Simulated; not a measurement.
# EuNi₂As₂: which moments are parallel?

EuNi₂As₂ in the tetragonal space group I4/mmm. Collinear spins, LDA+U. Arrows show the moments; their direction in space is only a way to draw them. Other atoms are drawn small. Thin lines mark a cell that repeats in the calculation.

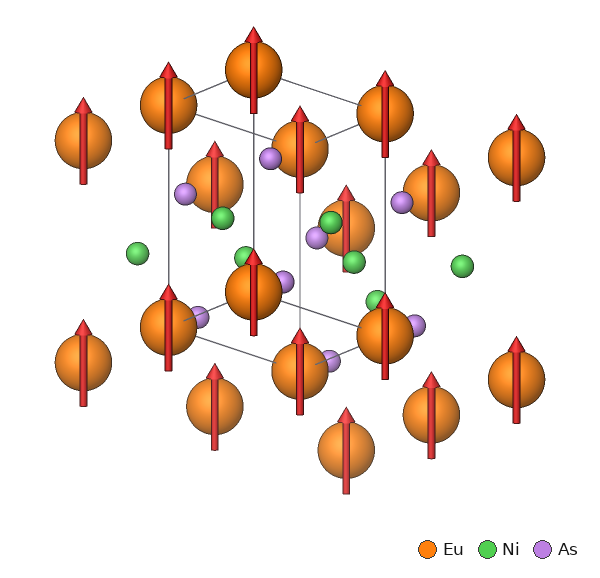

The Eu atoms carry 6.88 μB each, as the program attributes them to the atoms. The cell that ran holds one such atom, so the moments of all Eu atoms are parallel by construction. Whether this order is the lowest in energy takes runs of other orders to tell.

Run time: 62 s on 4 threads of Arm Neoverse V2, shared host (SCF, LDA+U, spin-polarised, EuNi2As2, 5 atoms, k-mesh 14×14×14, cutoff 420 eV).
